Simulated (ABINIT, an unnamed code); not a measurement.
# CsI (Pm-3m): zone-centre phonons

Wanted: the vibrations of CsI (Pm-3m) at Γ, by two programs.

Main program and level: ABINIT 10.8.3; DFT LDA, scalar-relativistic, plane waves, PseudoDojo norm-conserving pseudopotentials.

## (1) The starting structure

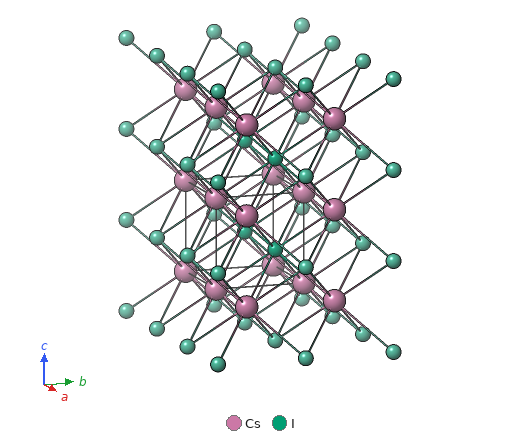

The cell as given, slightly off an axis (caesium pink, iodine teal). 2×1×2 cells are drawn. Some periodic images of atoms are drawn too.

Coordinates:

```cif
data_structure
_symmetry_space_group_name_H-M 'Pm-3m'
_symmetry_Int_Tables_number 221
_cell_length_a 4.3996
_cell_length_b 4.3996
_cell_length_c 4.3996
_cell_angle_alpha 90.000
_cell_angle_beta 90.000
_cell_angle_gamma 90.000
_cell_volume 85.16
loop_
_atom_site_label
_atom_site_type_symbol
_atom_site_symmetry_multiplicity
_atom_site_Wyckoff_symbol
_atom_site_fract_x
_atom_site_fract_y
_atom_site_fract_z
_atom_site_occupancy
Cs1 Cs 1 a 0.00000 0.00000 0.00000 1
I1 I 1 b 0.50000 0.50000 0.50000 1
```

## (2) Relaxing the cell and atoms

The harmonic expansion needs vanishing forces, and a free crystal bears no stress, so cell and atoms are brought to rest. Stress is more sensitive to the basis than forces are: the last 3 Ha under the cutoff are smoothed with ecutsm, and the cutoff is raised above that of the later runs.

The starting cell comes from a relaxation made beforehand in the unnamed code (LDA, PseudoDojo NC).

relax.abi

```
# relaxation
ionmov 2
optcell 2
dilatmx 1.08
ntime 40
tolmxf 1.0d-05
tolvrs 1.0d-14
prtwf 0
prtden 0
chksymtnons 0

# basis, mesh and filling
ecut 39.0
ecutsm 3.0
ngkpt 6 6 6
nshiftk 1
shiftk 0.0 0.0 0.0
istwfk *1
occopt 1
nband 8
nstep 100
diemac 9.0
prtebands 0
prtgsr 0
useylm 1

# cell and atoms
acell 8.314008246 8.314008246 8.314008246
rprim 
    1.0 0.0 0.0
    0.0 1.0 0.0
    0.0 0.0 1.0
ntypat 2
znucl 55 53
natom 2
typat 1 2
xred 
    0.0 0.0 0.0
    0.5 0.5 0.5
pp_dirpath "./pseudo"
pseudos "Cs.upf, I.upf"
```

The run is started by

```sh
$ OMP_NUM_THREADS=1 mpirun -n 2 abinit relax.abi > relax.log
```

Numbers of over 12 decimals in the logs are rounded to 6 here.

relax.abo, the main output file:

```text
[banners, grids, parts of the stress and lines that vanish by symmetry left out]
- input  file    -> relax.abi
- output file    -> relax.abo
- root for input  files -> relaxi
[...]
Symmetries : space group Pm -3 m (#221); Bravais cP (primitive cubic)
[...]
mpw =        8480          nfft =      157464          nkpt =          20
[...]
== DATASET  1 ==================================================================
[...]
cutoff_energies: {ecut:  39.0, pawecutdg:  -1.0, }
[...]
ETOT  1  -36.560050052747    -3.656E+01 1.911E-02 9.072E+01
 ETOT  2  -36.569883544748    -9.833E-03 1.302E-05 1.443E+00
 ETOT  3  -36.569958901165    -7.536E-05 1.004E-06 1.799E-01
 ETOT  4  -36.569964315486    -5.414E-06 2.218E-07 2.569E-03
 ETOT  5  -36.569964471369    -1.559E-07 2.207E-08 1.812E-05
[...]
At SCF step   14       vres2   =  1.02E-15 < tolvrs=  1.00E-14 =>converged.
[...]
sigma(1 1)= -3.96539608E-07  sigma(3 2)=  0.00000000E+00
  sigma(2 2)= -3.96539608E-07  sigma(3 1)=  0.00000000E+00
  sigma(3 3)= -3.96539608E-07  sigma(2 1)=  0.00000000E+00
[...]
convergence: {deltae: -3.624E-13, res2:  1.021E-15, residm:  1.373E-16, diffor: null, }
etotal    :  -3.65699645E+01
[...]
ETOT  1  -36.569964486777    -3.657E+01 7.597E-13 1.008E-05
[...]
At SCF step    8       vres2   =  6.91E-16 < tolvrs=  1.00E-14 =>converged.
[...]
sigma(1 1)= -3.75866692E-07  sigma(3 2)=  0.00000000E+00
  sigma(2 2)= -3.75866692E-07  sigma(3 1)=  0.00000000E+00
  sigma(3 3)= -3.75866692E-07  sigma(2 1)=  0.00000000E+00
[...]
convergence: {deltae: -2.103E-12, res2:  6.907E-16, residm:  5.443E-19, diffor: null, }
etotal    :  -3.65699645E+01
[...]
ETOT  1  -36.569964394190    -3.657E+01 7.737E-11 3.340E-03
[...]
ETOT  9  -36.569964557570     6.466E-13 1.810E-17 7.196E-14
 ETOT 10  -36.569964557570    -2.132E-13 1.718E-18 4.979E-15
 At SCF step   10       vres2   =  4.98E-15 < tolvrs=  1.00E-14 =>converged.
[...]
sigma(1 1)= -4.56136298E-10  sigma(3 2)=  0.00000000E+00
  sigma(2 2)= -4.56136298E-10  sigma(3 1)=  0.00000000E+00
  sigma(3 3)= -4.56136298E-10  sigma(2 1)=  0.00000000E+00
[...]
convergence: {deltae: -2.132E-13, res2:  4.979E-15, residm:  1.718E-18, diffor: null, }
etotal    :  -3.65699646E+01
[...]
At Broyd/MD step   3, gradients are converged :
[...]
sigma(1 1)= -4.56136298E-10  sigma(3 2)=  0.00000000E+00
  sigma(2 2)= -4.56136298E-10  sigma(3 1)=  0.00000000E+00
  sigma(3 3)= -4.56136298E-10  sigma(2 1)=  0.00000000E+00
[...]
- sigma(1 1)= -1.34199932E-05  sigma(3 2)=  0.00000000E+00
- sigma(2 2)= -1.34199932E-05  sigma(3 1)=  0.00000000E+00
- sigma(3 3)= -1.34199932E-05  sigma(2 1)=  0.00000000E+00
[...]
fcart     -0.0000000000E+00 -0.0000000000E+00 -0.0000000000E+00
           strten     -4.5613629800E-10 -4.5613629844E-10 -4.5613629800E-10
================================================================================

[key lines of the parts left out:]
pressure_GPa:   1.3420E-05
Total energy (etotal) [Ha]= -3.65699645575704E+01
```

Elapsed: 58 s, on 2 MPI ranks of Arm Neoverse V2, shared host; 1.9 min of CPU time.

Little changed from the start: no atom moved by 0.005 Å and no cell edge by 0.1 %.

Numbers from this step:

- volume per atom: 42.61 Å³
- pressure: 1.34e-5 GPa

## (3) Ground state

The response is built on these wavefunctions, so the potential is converged far more tightly than an energy would need. The mesh is shifted off Γ, since shifted meshes converge sums over the zone faster.

gs.abi

```
# ground state
tolvrs 1.0d-16
prtden 1
prtwf 1

# basis, mesh and filling
ecut 31.0
ngkpt 6 6 6
nshiftk 1
shiftk 0.5 0.5 0.5
istwfk *1
occopt 1
nband 8
nstep 100
diemac 9.0
prtebands 0
prtgsr 0
useylm 1

# cell and atoms
acell 8.315906634 8.315906634 8.315906634
rprim 
    1.0 0.0 0.0
    0.0 1.0 0.0
    0.0 0.0 1.0
ntypat 2
znucl 55 53
natom 2
typat 1 2
xred 
    0.0 0.0 0.0
    0.5 0.5 0.5
pp_dirpath "./pseudo"
pseudos "Cs.upf, I.upf"
```

The run is started by

```sh
$ OMP_NUM_THREADS=1 mpirun -n 2 abinit gs.abi > gs.log
```

gs.abo, the main output file:

```text
[banners, grids, parts of the stress and lines that vanish by symmetry left out]
- input  file    -> gs.abi
- output file    -> gs.abo
- root for input  files -> gsi
[...]
Symmetries : space group Pm -3 m (#221); Bravais cP (primitive cubic)
[...]
mpw =        4749          nfft =       91125          nkpt =          10
[...]
== DATASET  1 ==================================================================
[...]
cutoff_energies: {ecut:  31.0, pawecutdg:  -1.0, }
[...]
ETOT  1  -36.560517189292    -3.656E+01 9.698E-03 5.139E+01
 ETOT  2  -36.569820782468    -9.304E-03 7.617E-06 6.926E-01
 ETOT  3  -36.569871763450    -5.098E-05 6.924E-07 8.267E-02
 ETOT  4  -36.569876014179    -4.251E-06 1.495E-07 8.947E-04
 ETOT  5  -36.569876135832    -1.217E-07 1.282E-08 3.121E-05
[...]
ETOT 16  -36.569876147497     1.720E-12 5.666E-19 7.366E-15
 ETOT 17  -36.569876147498    -1.741E-12 8.488E-21 7.414E-17
 At SCF step   17       vres2   =  7.41E-17 < tolvrs=  1.00E-16 =>converged.
[...]
sigma(1 1)=  2.13437622E-06  sigma(3 2)=  0.00000000E+00
  sigma(2 2)=  2.13437622E-06  sigma(3 1)=  0.00000000E+00
  sigma(3 3)=  2.13437622E-06  sigma(2 1)=  0.00000000E+00
[...]
convergence: {deltae: -1.741E-12, res2:  7.414E-17, residm:  8.488E-21, diffor: null, }
etotal    :  -3.65698761E+01
[...]
sigma(1 1)=  2.13437622E-06  sigma(3 2)=  0.00000000E+00
  sigma(2 2)=  2.13437622E-06  sigma(3 1)=  0.00000000E+00
  sigma(3 3)=  2.13437622E-06  sigma(2 1)=  0.00000000E+00
[...]
- sigma(1 1)=  6.27955164E-02  sigma(3 2)=  0.00000000E+00
- sigma(2 2)=  6.27955164E-02  sigma(3 1)=  0.00000000E+00
- sigma(3 3)=  6.27955164E-02  sigma(2 1)=  0.00000000E+00
[...]
fcart     -0.0000000000E+00 -0.0000000000E+00 -0.0000000000E+00
           strten      2.1343762199E-06  2.1343762199E-06  2.1343762199E-06
================================================================================

[key lines of the parts left out:]
pressure_GPa:  -6.2796E-02
```

Run time: 11 s. Hardware: 2 MPI ranks.

This step gave:

```
pressure : -0.06280 GPa
```

The cell stands at -0.063 GPa, close enough for phonons.

## (4) Empty bands

Empty bands on the ground state's density check that the gap assumed so far is there in this cell.

gap.abi

```
# empty bands on the ground state's density
iscf -2
getden_filepath "gso_DEN"
tolwfr 1.0d-12
nbdbuf 2
prtwf 0

# basis, mesh and filling
ecut 31.0
ngkpt 6 6 6
nshiftk 1
shiftk 0.0 0.0 0.0
istwfk *1
occopt 1
nband 12
nstep 100
diemac 9.0
prtebands 0
prtgsr 0
useylm 1

# cell and atoms
acell 8.315906634 8.315906634 8.315906634
rprim 
    1.0 0.0 0.0
    0.0 1.0 0.0
    0.0 0.0 1.0
ntypat 2
znucl 55 53
natom 2
typat 1 2
xred 
    0.0 0.0 0.0
    0.5 0.5 0.5
pp_dirpath "./pseudo"
pseudos "Cs.upf, I.upf"
```

The run is started by

```sh
$ OMP_NUM_THREADS=1 mpirun -n 2 abinit gap.abi > gap.log
```

gap.abo, the main output file:

```text
[banners, grids, parts of the stress and lines that vanish by symmetry left out]
- input  file    -> gap.abi
- output file    -> gap.abo
- root for input  files -> gapi
[...]
Symmetries : space group Pm -3 m (#221); Bravais cP (primitive cubic)
[...]
mpw =        4780          nfft =       91125          nkpt =          20
[...]
== DATASET  1 ==================================================================
[...]
cutoff_energies: {ecut:  31.0, pawecutdg:  -1.0, }
[...]
-outvars: echo values of variables after computation
            acell      8.3159066340E+00  8.3159066340E+00  8.3159066340E+00 Bohr
================================================================================
```

Wall time 18 s (2 MPI ranks).

Numbers from this step:

```
gap on the k-mesh : 3.804 eV
```

In this cell the gap on the mesh is 3.8 eV, indirect (smallest direct 3.9 eV), so fixed occupations hold.

## (5) Linear response at Γ

The derivative of the wavefunctions by k comes first, since the response to a field is built on it; then the field and the displacements that symmetry doesn't supply are solved at q = 0.

It reads the wavefunctions written in step 3.

dfpt_gamma.abi

```
ndtset 2

# common to the responses
getwfk_filepath "gso_WFK"
kptopt 2
nqpt 1
qpt 0.0 0.0 0.0
asr 0
chneut 0

# d/dk
rfelfd1 2
rfdir1 1 1 1
iscf1 -3
tolwfr1 1.0d-20

# displacements, field
rfphon2 1
rfatpol2 1 2
rfdir2 1 1 1
rfelfd2 3
getddk2 1
tolvrs2 1.0d-10
prtwf2 0

# basis, mesh and filling
ecut 31.0
ngkpt 6 6 6
nshiftk 1
shiftk 0.5 0.5 0.5
istwfk *1
occopt 1
nband 8
nstep 100
diemac 9.0
prtebands 0
prtgsr 0
useylm 1

# cell and atoms
acell 8.315906634 8.315906634 8.315906634
rprim 
    1.0 0.0 0.0
    0.0 1.0 0.0
    0.0 0.0 1.0
ntypat 2
znucl 55 53
natom 2
typat 1 2
xred 
    0.0 0.0 0.0
    0.5 0.5 0.5
pp_dirpath "./pseudo"
pseudos "Cs.upf, I.upf"
```

The run is started by

```sh
$ OMP_NUM_THREADS=1 mpirun -n 2 abinit dfpt_gamma.abi > dfpt_gamma.log
```

dfpt_gamma.abo, the main output file:

```text
[banners, grids, parts of the stress and lines that vanish by symmetry left out]
- input  file    -> dfpt_gamma.abi
- output file    -> dfpt_gamma.abo
- root for input  files -> dfpt_gammai
[...]
DATASET    1 : space group Pm -3 m (#221); Bravais cP (primitive cubic)
[...]
nfft =       91125          nkpt =         108
[...]
DATASET    2 : space group Pm -3 m (#221); Bravais cP (primitive cubic)
[...]
nfft =       91125          nkpt =         108
[...]
== DATASET  1 ==================================================================
[...]
cutoff_energies: {ecut:  31.0, pawecutdg:  -1.0, }
[...]
- 53.00000   7.00000  180309                  znucl, zion, pspdat
[...]
Perturbation : derivative vs k along direction   1
[...]
-ETOT  1  -10.573662372748     -1.057E+01 2.096E-02 0.000E+00
 ETOT  2  -10.580445453332     -6.783E-03 3.846E-04 0.000E+00
 ETOT  3  -10.580813516349     -3.681E-04 3.432E-05 0.000E+00
 ETOT  4  -10.580844043839     -3.053E-05 3.660E-06 0.000E+00
 ETOT  5  -10.580846940225     -2.896E-06 3.322E-07 0.000E+00
[...]
At SCF step   20   max residual=  9.99E-21 < tolwfr=  1.00E-20 =>converged.
[...]
Perturbation : derivative vs k along direction   2
[...]
-ETOT  1  -10.573690961209     -1.057E+01 1.570E-02 0.000E+00
[...]
At SCF step   20   max residual=  9.99E-21 < tolwfr=  1.00E-20 =>converged.
[...]
Perturbation : derivative vs k along direction   3
[...]
-ETOT  1  -10.573662359346     -1.057E+01 2.096E-02 0.000E+00
[...]
At SCF step   20   max residual=  9.99E-21 < tolwfr=  1.00E-20 =>converged.
[...]
1        1       1.4349151094    0.0000000000
     1        2       0.0000000000    0.0000000000
     1        3       0.0000000000    0.0000000000
     2        1       0.0000000000    0.0000000000
     2        2       1.4349151093   -0.0000000000
     2        3       0.0000000000    0.0000000000
     3        1       0.0000000000    0.0000000000
     3        2       0.0000000000    0.0000000000
     3        3       1.4349151093    0.0000000000
[...]
== DATASET  2 ==================================================================
[...]
cutoff_energies: {ecut:  31.0, pawecutdg:  -1.0, }
[...]
Perturbation : displacement of atom   1   along direction   1
[...]
-ETOT  1   1.156221     -6.659E+02 3.193E+00 1.024E+02
[...]
At SCF step   11       vres2   =  7.20E-11 < tolvrs=  1.00E-10 =>converged.
[...]
Perturbation : displacement of atom   2   along direction   1
[...]
-ETOT  1   1.035777     -3.137E+02 3.348E+00 8.098E+02
[...]
At SCF step   12       vres2   =  4.86E-11 < tolvrs=  1.00E-10 =>converged.
[...]
Perturbation : homogeneous electric field along direction   1
[...]
-ETOT  1  -60.258921825737     -6.026E+01 4.328E-01 3.328E+04
[...]
ETOT 12  -70.617929729289     -8.104E-11 1.739E-11 3.629E-09
 ETOT 13  -70.617929729299     -9.564E-12 2.227E-12 4.801E-11
 At SCF step   13       vres2   =  4.80E-11 < tolvrs=  1.00E-10 =>converged.
[...]
Dielectric tensor, in cartesian coordinates,
[...]
1    4   1    4         3.7030588604        -0.0000000000
   1    4   2    4        -0.0000000000        -0.0000000000
   1    4   3    4        -0.0000000000        -0.0000000000
   2    4   1    4        -0.0000000000        -0.0000000000
   2    4   2    4         3.7030588604        -0.0000000000
   2    4   3    4        -0.0000000000        -0.0000000000
   3    4   1    4        -0.0000000000        -0.0000000000
   3    4   2    4        -0.0000000000        -0.0000000000
   3    4   3    4         3.7030588604        -0.0000000000
  Effective charges, in cartesian coordinates,
[...]
1    1   1    4         1.3170173065         0.0000000000
   2    1   1    4         0.0000000000         0.0000000000
   3    1   1    4         0.0000000000         0.0000000000
   1    2   1    4        -1.3122855058         0.0000000000
   2    2   1    4         0.0000000000         0.0000000000
[...]
Effective charges, in cartesian coordinates,
[...]
2    4   1    2         0.0000000000         0.0000000000
   3    4   1    2         0.0000000000         0.0000000000
   1    4   2    2         0.0000000000         0.0000000000
   2    4   2    2        -1.3122857002         0.0000000000
   3    4   2    2         0.0000000000         0.0000000000
   1    4   3    2         0.0000000000         0.0000000000
   2    4   3    2         0.0000000000         0.0000000000
   3    4   3    2        -1.3122857002         0.0000000000
  Phonon wavevector (reduced coordinates) :  0.00000  0.00000  0.00000
 Phonon energies in Hartree :
[...]
Phonon frequencies in cm-1    :
- -8.471938E-02 -8.471885E-02 -8.471729E-02  6.842869E+01  6.842869E+01
-  6.842869E+01
  Phonon at Gamma, with non-analyticity in the
[...]
Phonon energies in Hartree :
[...]
Phonon frequencies in cm-1    :
- -8.471938E-02 -8.471885E-02 -8.214746E-03  6.842869E+01  6.842869E+01
-  9.398653E+01
  Phonon at Gamma, with non-analyticity in the
[...]
Phonon energies in Hartree :
[...]
Phonon frequencies in cm-1    :
- -8.471938E-02 -8.471729E-02 -8.230813E-03  6.842869E+01  6.842869E+01
-  9.398653E+01
  Phonon at Gamma, with non-analyticity in the
[...]
Phonon energies in Hartree :
[...]
Phonon frequencies in cm-1    :
- -8.471885E-02 -8.471729E-02 -8.236220E-03  6.842869E+01  6.842869E+01
-  9.398653E+01
[...]
fcart2     0.0000000000E+00  0.0000000000E+00  0.0000000000E+00
           strten2     0.0000000000E+00  0.0000000000E+00  0.0000000000E+00
================================================================================
```

Elapsed: 6.3 min, on 2 MPI ranks.

Numbers from this step:

* miss of the charge sum rule: 0.004732 e
* largest acoustic frequency at the zone centre before the sum rule: -0.08 cm⁻¹
* highest optical zone-centre mode (no LO-TO term): 68.43 cm⁻¹
* lowest optical zone-centre mode: 68.43 cm⁻¹
* mean high-frequency dielectric constant: 3.703
* largest Born charge in size (third of the trace): 1.317 e

Born charge (rows field, columns displacement), before the sum rule (e), principal values of the symmetric part by kind of site:

```
atom  atoms with these values    low  middle   high   mean
 Cs1                        1   1.32    1.32   1.32   1.32
  I2                        1  -1.31   -1.31  -1.31  -1.31
```

In full for Cs1:

```
1.32 0.00 0.00
0.00 1.32 0.00
0.00 0.00 1.32
```

High-frequency dielectric tensor:

```
3.70 0.00 0.00
0.00 3.70 0.00
0.00 0.00 3.70
```

The acoustic modes at Γ come out as far as 0.1 cm⁻¹ from zero, where they should vanish, a small numerical error; the Born charges miss their sum rule by 0.0047 e, which is good.

[end of part 1 of 3]

[Host names and launcher messages were left out of these logs when they were recorded.]

[Logs are printed without paths, hosts, clocks, repeated set-up lines and the standing remarks that a program may print on its own settings, such as how far it seeks lower states.]

[Hosts, paths, dates, database ids (printed as entryN), source tags and the programs' standing remarks are cut or masked in the printed files.]
